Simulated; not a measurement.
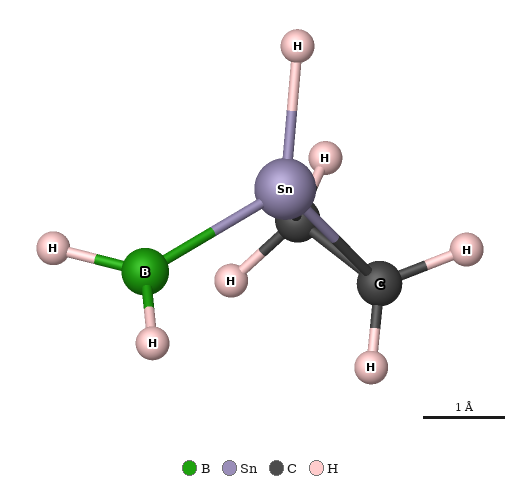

Fig. 1: The starting structure (ball-and-stick view, seen at a tilt). Sticks mark near contacts.

**Geometry relaxation, with input and output: C₂H₇BSn (part 1 of 2)**

C₂H₇BSn, SMILES [BH2][SnH]1[CH2][CH2]1, computed with RKS PBE-D4/def2-SVP.

The geometry: force-field start. Figures and captions count atoms from 1; the log counts them from 0 in places.

Input
```yaml
crystal:
  periodic: [false, false, false]
  atoms:
    - {symbol: B, position_ang: [-1.432800, 1.595800, -0.665400]}
    - {symbol: Sn, position_ang: [0.460200, 0.920200, 0.106100]}
    - {symbol: C, position_ang: [0.363100, -0.983600, 1.134100]}
    - {symbol: C, position_ang: [0.664100, -1.201100, -0.292900]}
    - {symbol: H, position_ang: [-1.696400, 1.598400, -1.855200]}
    - {symbol: H, position_ang: [-2.306100, 2.057500, 0.065700]}
    - {symbol: H, position_ang: [1.989100, 1.610500, -0.480500]}
    - {symbol: H, position_ang: [-0.571500, -1.253600, 1.514700]}
    - {symbol: H, position_ang: [1.294500, -1.188300, 1.809600]}
    - {symbol: H, position_ang: [1.607100, -1.573000, -0.532900]}
    - {symbol: H, position_ang: [-0.305900, -1.639700, -0.782800]}
basis:
  gaussian: {orbitals: def2-SVP}
hamiltonian: {xc: pbe, dispersion: d4}
relax: {f_tol: 0.03, max_steps: 200}
```

Machine: 4 threads of Arm Neoverse V2, 23 GiB of memory available, shared host.

Run as:
```bash
dft run in.yaml --threads 4 --pin off --events-out ev --progress --plain --max-ram 10444MiB
```

What the program printed
```
Functional definition: PBE
  name "PBE"
  cite "Perdew, Burke & Ernzerhof, Phys. Rev. Lett. 77, 3865 (1996) doi:10.1103/PhysRevLett.77.3865"
  parent pbe
  parameter kappa = 0.804
  parameter beta = 0.06672455060314922
  exchange = pbe_x(kappa = kappa, mu = beta*pi^2/3)
  correlation = pbe_c(beta = beta)
1167 factors; their error is unknown
mean field evaluation 1: about -8669.2175 eV, gradient 7.4e1 eV
mean field evaluation 2: about -8553.5311 eV, gradient 1.7e2 eV
mean field evaluation 4: about -8668.5612 eV, gradient 5.8e1 eV
mean field evaluation 8: about -8685.5170 eV, gradient 8.2e-1 eV
mean field evaluation 16: about -8685.4843 eV, gradient 7.1e-4 eV
mean field -8685.48431477 eV, -319.1856613351 hartree, gradient 6.6e-5 eV, S^2 0.000000; 1 other end points of the search recorded, 0 dependent functions left out
the calculation of the forces begins
reference -8685.48435629 eV, -319.1856628610 hartree; 23, 23 occupied and 80, 80 virtual orbitals, 1167 factors
relax step   1: F+E_penalty+E_count = -8685.69972392 eV  Δ(F+E_penalty+E_count) = +0.000e0 eV  max|allowed force component| = 4.717e0 eV/Å  Δτ_max = 0.0000 Å  (47 SCF iters, accepted)
these checks for a lower state are left out or cut short: starts, cluster_reference, orbital_swaps, neighbouring_geometries, increment
1167 factors; their error is unknown
mean field evaluation 32: about -8686.1261 eV, gradient 9.5e-6 eV
mean field -8686.12612157 eV, -319.2092472998 hartree, gradient 9.5e-6 eV, S^2 0.000000; 0 other end points of the search recorded, 0 dependent functions left out
[... from here on the field's lines of each further geometry are left out, up to the last ...]
relax step   2: F+E_penalty+E_count = -8686.33724501 eV  Δ(F+E_penalty+E_count) = -6.375e-1 eV  max|allowed force component| = 1.011e0 eV/Å  Δτ_max = 0.1947 Å  (37 SCF iters, accepted)
relax step   3: F+E_penalty+E_count = -8686.47009011 eV  Δ(F+E_penalty+E_count) = -1.328e-1 eV  max|allowed force component| = 6.927e-1 eV/Å  Δτ_max = 0.1963 Å  (32 SCF iters, accepted)
relax step   4: F+E_penalty+E_count = -8686.58734400 eV  Δ(F+E_penalty+E_count) = -1.173e-1 eV  max|allowed force component| = 7.689e-1 eV/Å  Δτ_max = 0.2000 Å  (31 SCF iters, accepted)
relax step   5: F+E_penalty+E_count = -8686.72269679 eV  Δ(F+E_penalty+E_count) = -1.354e-1 eV  max|allowed force component| = 5.795e-1 eV/Å  Δτ_max = 0.1969 Å  (30 SCF iters, accepted)
relax step   6: F+E_penalty+E_count = -8686.84503737 eV  Δ(F+E_penalty+E_count) = -1.223e-1 eV  max|allowed force component| = 4.378e-1 eV/Å  Δτ_max = 0.1928 Å  (31 SCF iters, accepted)
relax step   7: F+E_penalty+E_count = -8686.93344258 eV  Δ(F+E_penalty+E_count) = -8.841e-2 eV  max|allowed force component| = 3.839e-1 eV/Å  Δτ_max = 0.2000 Å  (31 SCF iters, accepted)
relax step   8: F+E_penalty+E_count = -8687.01187517 eV  Δ(F+E_penalty+E_count) = -7.843e-2 eV  max|allowed force component| = 2.163e-1 eV/Å  Δτ_max = 0.1947 Å  (32 SCF iters, accepted)
relax step   9: F+E_penalty+E_count = -8687.06286306 eV  Δ(F+E_penalty+E_count) = -5.099e-2 eV  max|allowed force component| = 2.252e-1 eV/Å  Δτ_max = 0.1919 Å  (31 SCF iters, accepted)
relax step  10: F+E_penalty+E_count = -8687.08967513 eV  Δ(F+E_penalty+E_count) = -2.681e-2 eV  max|allowed force component| = 3.431e-1 eV/Å  Δτ_max = 0.1929 Å  (32 SCF iters, accepted)
relax step  11: F+E_penalty+E_count = -8687.09323005 eV  Δ(F+E_penalty+E_count) = -3.555e-3 eV  max|allowed force component| = 3.114e-1 eV/Å  Δτ_max = 0.1144 Å  (30 SCF iters, accepted)
relax step  12: F+E_penalty+E_count = -8687.10512963 eV  Δ(F+E_penalty+E_count) = -1.190e-2 eV  max|allowed force component| = 1.281e-1 eV/Å  Δτ_max = 0.0450 Å  (31 SCF iters, accepted)
relax step  13: F+E_penalty+E_count = -8687.10636956 eV  Δ(F+E_penalty+E_count) = -1.240e-3 eV  max|allowed force component| = 1.294e-1 eV/Å  Δτ_max = 0.1582 Å  (31 SCF iters, accepted)
relax step  14: F+E_penalty+E_count = -8687.11556336 eV  Δ(F+E_penalty+E_count) = -9.194e-3 eV  max|allowed force component| = 1.272e-1 eV/Å  Δτ_max = 0.0558 Å  (29 SCF iters, accepted)
relax step  15: F+E_penalty+E_count = -8687.12445311 eV  Δ(F+E_penalty+E_count) = -8.890e-3 eV  max|allowed force component| = 1.794e-1 eV/Å  Δτ_max = 0.1482 Å  (29 SCF iters, accepted)
relax step  16: F+E_penalty+E_count = -8687.15169058 eV  Δ(F+E_penalty+E_count) = -2.724e-2 eV  max|allowed force component| = 3.502e-1 eV/Å  Δτ_max = 0.1950 Å  (29 SCF iters, accepted)
relax step  17: F+E_penalty+E_count = -8687.21489276 eV  Δ(F+E_penalty+E_count) = -6.320e-2 eV  max|allowed force component| = 4.263e-1 eV/Å  Δτ_max = 0.1953 Å  (28 SCF iters, accepted)
relax step  18: F+E_penalty+E_count = -8687.34146119 eV  Δ(F+E_penalty+E_count) = -1.266e-1 eV  max|allowed force component| = 5.761e-1 eV/Å  Δτ_max = 0.1951 Å  (30 SCF iters, accepted)
relax step  19: F+E_penalty+E_count = -8687.50541489 eV  Δ(F+E_penalty+E_count) = -1.640e-1 eV  max|allowed force component| = 7.980e-1 eV/Å  Δτ_max = 0.1950 Å  (31 SCF iters, accepted)
relax step  20: F+E_penalty+E_count = -8687.65764029 eV  Δ(F+E_penalty+E_count) = -1.522e-1 eV  max|allowed force component| = 8.507e-1 eV/Å  Δτ_max = 0.1553 Å  (31 SCF iters, accepted)
relax step  21: F+E_penalty+E_count = -8687.77283694 eV  Δ(F+E_penalty+E_count) = -1.152e-1 eV  max|allowed force component| = 1.632e0 eV/Å  Δτ_max = 0.1944 Å  (35 SCF iters, accepted)
relax step  22: F+E_penalty+E_count = -8687.86946349 eV  Δ(F+E_penalty+E_count) = -9.663e-2 eV  max|allowed force component| = 3.373e-1 eV/Å  Δτ_max = 0.1262 Å  (30 SCF iters, accepted)
relax step  23: F+E_penalty+E_count = -8687.89826834 eV  Δ(F+E_penalty+E_count) = -2.880e-2 eV  max|allowed force component| = 1.935e-1 eV/Å  Δτ_max = 0.0682 Å  (31 SCF iters, accepted)
relax step  24: F+E_penalty+E_count = -8687.90968086 eV  Δ(F+E_penalty+E_count) = -1.141e-2 eV  max|allowed force component| = 2.633e-1 eV/Å  Δτ_max = 0.0562 Å  (31 SCF iters, accepted)
relax step  25: F+E_penalty+E_count = -8687.91448625 eV  Δ(F+E_penalty+E_count) = -4.805e-3 eV  max|allowed force component| = 1.789e-1 eV/Å  Δτ_max = 0.0190 Å  (31 SCF iters, accepted)
relax step  26: F+E_penalty+E_count = -8687.91657156 eV  Δ(F+E_penalty+E_count) = -2.085e-3 eV  max|allowed force component| = 2.114e-1 eV/Å  Δτ_max = 0.0515 Å  (31 SCF iters, accepted)
relax step  27: F+E_penalty+E_count = -8687.92117124 eV  Δ(F+E_penalty+E_count) = -4.600e-3 eV  max|allowed force component| = 1.607e-1 eV/Å  Δτ_max = 0.0203 Å  (32 SCF iters, accepted)
relax step  28: F+E_penalty+E_count = -8687.92266786 eV  Δ(F+E_penalty+E_count) = -1.497e-3 eV  max|allowed force component| = 6.442e-2 eV/Å  Δτ_max = 0.0137 Å  (32 SCF iters, accepted)
the calculation of the forces begins
reference -8687.67554589 eV, -319.2661875934 hartree; 23, 23 occupied and 80, 80 virtual orbitals, 1167 factors
relax step  29: F+E_penalty+E_count = -8687.92312036 eV  Δ(F+E_penalty+E_count) = -4.525e-4 eV  max|allowed force component| = 1.065e-2 eV/Å  Δτ_max = 0.0111 Å  (32 SCF iters, accepted)
1167 factors; their error is unknown
mean field evaluation 224: about -8687.7088 eV, gradient 2.0e-1 eV
```

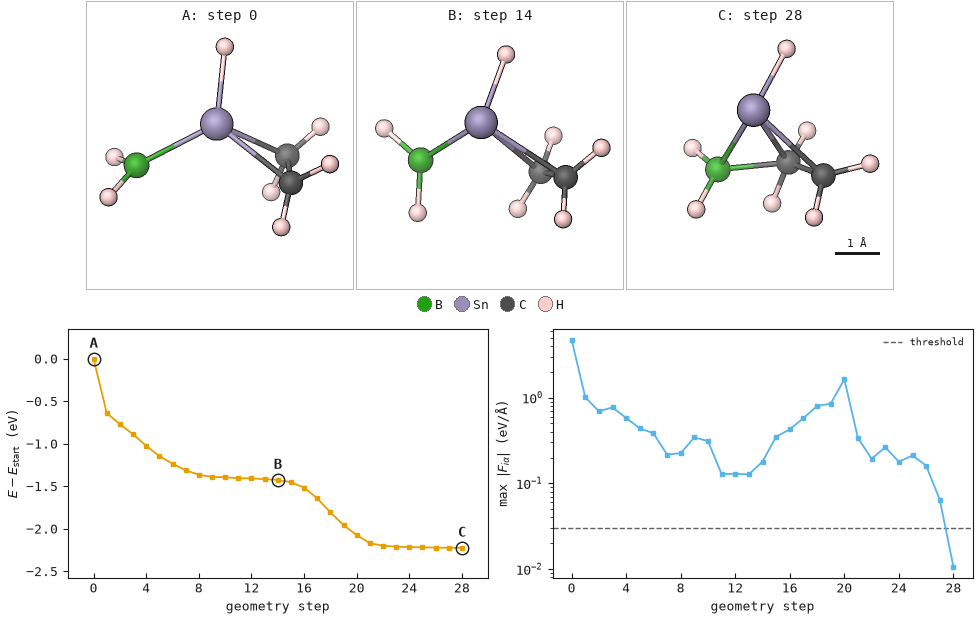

Fig. 2: Frames of the relaxation (ball-and-stick view, seen on its broad side) above the curves, on which the letters mark them (the first geometry is step 0 here and step 1 in the log).

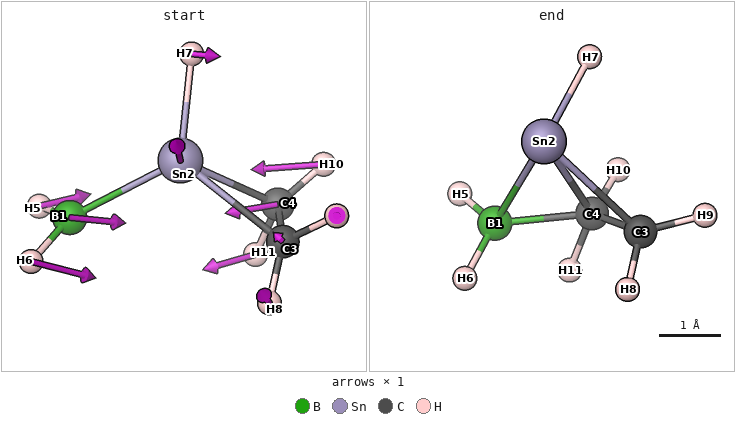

Fig. 3: Before (left) and after (right) the relaxation, at one scale (ball-and-stick view, seen on its broad side). The pink arrows give the displacements, at true length. The atom that moves furthest after the best rigid fit is H6 (1.27 Å). By element the largest moves are H 1.27 Å, B 1.06 Å, Sn 0.99 Å, C 0.93 Å. Among the contacts that change: B1–C4 3.515 → 1.620 Å, B1–Sn2 2.153 → 2.566 Å, Sn2–C4 2.168 → 2.438 Å, Sn2–C3 2.166 → 2.320 Å. New bonds form: B1–C4 (3.52 → 1.62 Å). Among the angles that change: B1–Sn2–C4 108.9° → 37.7°, B1–Sn2–C3 114.0° → 67.5°, C3–Sn2–H7 122.5° → 93.3°. The energy falls by 2.223 eV in 28 geometry steps. Largest force component: 4.7 eV/Å at the start, 0.011 eV/Å at the end. (Atoms are counted from 1 in the order of the input.)

```
mean field -8687.67550805 eV, -319.2661862029 hartree, gradient 2.1e-5 eV, S^2 0.000000; 1 other end points of the search recorded, 0 dependent functions left out
the calculation of the forces begins
reference -8687.67554589 eV, -319.2661875934 hartree; 23, 23 occupied and 80, 80 virtual orbitals, 1167 factors
Total energy: -8687.92315820 eV, -319.2752871781 hartree
Atom 0 at    -1.047488     0.594750    -0.760596 Å, force    -0.004386    -0.007059    -0.006198 eV/Å
Atom 1 at     0.668842     1.536402     0.898818 Å, force     0.004413    -0.001987    -0.002380 eV/Å
Atom 2 at     0.444940    -0.766768     1.065486 Å, force    -0.008699    -0.010651    -0.003492 eV/Å
Atom 3 at     0.085884    -0.482905    -0.336706 Å, force     0.001378     0.002402     0.000674 eV/Å
Atom 4 at    -1.102374     0.919063    -1.928512 Å, force     0.002661     0.002103    -0.001033 eV/Å
Atom 5 at    -2.019503     0.706665    -0.033420 Å, force     0.000157     0.003542     0.004210 eV/Å
Atom 6 at     2.168240     1.424141    -0.095049 Å, force    -0.001647     0.002931     0.000450 eV/Å
Atom 7 at    -0.395468    -0.938108     1.759400 Å, force     0.004337    -0.000692     0.002812 eV/Å
Atom 8 at     1.320216    -1.408218     1.253807 Å, force    -0.002009     0.006049     0.000379 eV/Å
Atom 9 at     0.863862    -0.677726    -1.094412 Å, force     0.000130     0.001091     0.001557 eV/Å
Atom 10 at    -0.921752    -0.964196    -0.708314 Å, force     0.003664     0.002272     0.003022 eV/Å
Dipole moment:     0.061236    -0.274017     0.132462 e Å
```

Trajectory as extended XYZ (Å, eV, eV/Å), 29 frames, from step=1 to step=29
```
11
Properties=species:S:1:pos:R:3:forces:R:3 step=1 energy=-8685.69972
B    -1.4328    1.5958   -0.6654   -1.2886   0.6484  -0.5595
Sn    0.4602    0.9202    0.1061    1.2718   1.0164   0.1845
C     0.3631   -0.9836    1.1341    4.6358   0.3105   1.1750
C     0.6641   -1.2011   -0.2929   -4.7170  -0.7451  -0.6685
H    -1.6964    1.5984   -1.8552    0.1458   0.1205  -0.0125
H    -2.3061    2.0575    0.0657    0.1696  -0.3310  -0.0358
H     1.9891    1.6105   -0.4805   -0.5160  -0.3469   0.3576
H    -0.5715   -1.2536    1.5147   -1.9698  -0.4576   0.9753
H     1.2945   -1.1883    1.8096   -1.7089   0.2979  -0.5725
H     1.6071   -1.5730   -0.5329    1.9704  -0.9143  -0.8996
H    -0.3059   -1.6397   -0.7828    2.0069   0.4013   0.0560
11
Properties=species:S:1:pos:R:3:forces:R:3 step=2 energy=-8686.33725
B    -1.4824    1.6713   -0.7531   -0.3072  -0.1134   0.2145
Sn    0.4586    0.9368    0.1206   -0.5131   0.1597   0.1088
C     0.4748   -0.9908    1.1815    0.7586   0.0215  -0.2087
C     0.5908   -1.2675   -0.2975   -1.0110  -0.1636   0.4058
H    -1.6862    1.7460   -1.9532    0.2093   0.2440   0.0861
H    -2.3919    1.9676    0.0239    0.2056  -0.2467  -0.2431
H     1.9693    1.5343   -0.3199    0.5134   0.0813  -0.2187
H    -0.4875   -1.1744    1.6714   -0.2018  -0.1213   0.1250
H     1.3664   -1.1886    1.8277   -0.4322   0.1147  -0.2621
H     1.5634   -1.5977   -0.6718    0.1949  -0.0843  -0.2100
H    -0.3099   -1.6940   -0.8091    0.5835   0.1081   0.2024
11
Properties=species:S:1:pos:R:3:forces:R:3 step=3 energy=-8686.47009
B    -1.5082    1.6222   -0.7512    0.1437   0.3474  -0.3536
Sn    0.4557    0.9605    0.1224   -0.4878   0.2114   0.0178
C     0.4843   -0.9684    1.1929   -0.1236  -0.2191  -0.5409
C     0.5487   -1.2742   -0.2819    0.1545  -0.0722   0.6927
H    -1.5852    1.9143   -1.9568    0.0849   0.0059   0.6036
H    -2.4529    1.8355    0.0010    0.0807  -0.3944  -0.2113
H     2.0100    1.4940   -0.3582    0.1557  -0.0631  -0.1680
H    -0.4703   -1.1826    1.7129    0.1138   0.0931  -0.0693
H     1.3724   -1.1518    1.8156    0.1088   0.0051   0.0068
H     1.5299   -1.5678   -0.7040   -0.1767   0.0801   0.0323
H    -0.3189   -1.7386   -0.7722   -0.0540   0.0058  -0.0100
11
Properties=species:S:1:pos:R:3:forces:R:3 step=4 energy=-8686.58734
B    -1.4949    1.6142   -0.7668    0.0313   0.2671  -0.3185
Sn    0.4578    0.9856    0.1075   -0.2868   0.2268   0.0136
C     0.4892   -0.9464    1.1954   -0.2143  -0.2553  -0.6187
C     0.5244   -1.2678   -0.2710    0.1941  -0.0735   0.7689
H    -1.5568    2.0387   -1.9336    0.0735  -0.0258   0.6338
H    -2.4780    1.6394   -0.0288    0.1865  -0.3173  -0.2914
H     2.0545    1.4283   -0.3538    0.0538  -0.0460  -0.1590
H    -0.4595   -1.1407    1.7319    0.0964   0.0794  -0.0632
H     1.3854   -1.1275    1.8058    0.1376   0.0298   0.0046
H     1.4966   -1.5591   -0.7152   -0.1798   0.1048   0.0360
H    -0.3532   -1.7216   -0.7508   -0.0922   0.0099  -0.0062
11
Properties=species:S:1:pos:R:3:forces:R:3 step=5 energy=-8686.72270
B    -1.4683    1.6171   -0.7772   -0.2602  -0.0261  -0.0379
Sn    0.4557    1.0077    0.1078   -0.0765   0.2264   0.0276
C     0.4853   -0.9413    1.2000    0.0138  -0.2375  -0.4970
C     0.5030   -1.2746   -0.2461    0.0149  -0.0531   0.5795
H    -1.5106    2.1665   -1.8760    0.0325   0.0690   0.4020
H    -2.4874    1.4532   -0.0924    0.3840  -0.1517  -0.3955
H     2.0629    1.3922   -0.4027   -0.0282  -0.0801  -0.0837
H    -0.4542   -1.1233    1.7499    0.0190   0.0864   0.0025
H     1.3979   -1.1019    1.7977    0.0234   0.0514  -0.0325
H     1.4670   -1.5379   -0.7171   -0.1005   0.0590   0.0122
H    -0.3859   -1.7147   -0.7234   -0.0222   0.0563   0.0229
11
Properties=species:S:1:pos:R:3:forces:R:3 step=6 energy=-8686.84504
B    -1.4569    1.5624   -0.8129   -0.1119   0.3760  -0.1180
Sn    0.4485    1.0335    0.1193    0.0435   0.2720   0.0164
C     0.4918   -0.9420    1.2018    0.0318  -0.2375  -0.2438
C     0.4838   -1.2837   -0.2168   -0.0471  -0.1562   0.2769
H    -1.4784    2.3249   -1.7870   -0.0189  -0.2355   0.4378
H    -2.4758    1.2841   -0.1842    0.2109  -0.1877  -0.3403
H     2.0608    1.3395   -0.4408   -0.0425  -0.0774  -0.0624
H    -0.4420   -1.0841    1.7709    0.0243   0.0468   0.0279
H     1.4188   -1.0800    1.7866   -0.0468   0.0900  -0.0551
H     1.4362   -1.5215   -0.7200   -0.0690   0.0326   0.0031
H    -0.4214   -1.6901   -0.6964    0.0257   0.0769   0.0578
11
Properties=species:S:1:pos:R:3:forces:R:3 step=7 energy=-8686.93344
B    -1.4208    1.5111   -0.8209   -0.0717   0.3309  -0.2002
Sn    0.4819    1.1002    0.1667    0.0479   0.1087   0.1234
C     0.4904   -0.9412    1.2000    0.0191  -0.1332  -0.2044
C     0.4410   -1.2688   -0.2047   -0.0529  -0.0440   0.1519
H    -1.4633    2.3385   -1.7382   -0.0575  -0.2548   0.3839
H    -2.4357    1.1043   -0.2621    0.2234  -0.1084  -0.2702
H     2.0985    1.3186   -0.4384   -0.0794  -0.0793  -0.0575
H    -0.4336   -1.0500    1.7913    0.0343   0.0496   0.0388
H     1.4311   -1.0704    1.7644   -0.0543   0.0513  -0.0712
H     1.3696   -1.4966   -0.7539   -0.0503   0.0277   0.0197
H    -0.4938   -1.6026   -0.6838    0.0413   0.0515   0.0859
11
Properties=species:S:1:pos:R:3:forces:R:3 step=8 energy=-8687.01188
B    -1.3782    1.5126   -0.8314   -0.1114  -0.1028  -0.0511
Sn    0.4883    1.1506    0.2570    0.1349   0.2163  -0.0123
C     0.4946   -0.9460    1.1974   -0.0551  -0.0954   0.1498
C     0.4108   -1.2546   -0.1892   -0.0029  -0.1232  -0.1991
H    -1.4667    2.3786   -1.6894   -0.0139  -0.0614   0.1792
H    -2.3745    0.9586   -0.3759    0.1795   0.0336  -0.1816
H     2.0740    1.2663   -0.4718   -0.0922  -0.0327   0.0120
H    -0.4160   -1.0356    1.8138    0.0682   0.0173   0.0301
H     1.4486   -1.0597    1.7381   -0.0133   0.0191  -0.0268
H     1.3230   -1.4662   -0.7737   -0.0809   0.0558   0.0474
H    -0.5385   -1.5615   -0.6544   -0.0128   0.0735   0.0524
```

Timing: the run behind this (11 atoms in its input) needed 29 s on 4 threads of Arm Neoverse V2. The machine was shared with other jobs. The program was a development build.
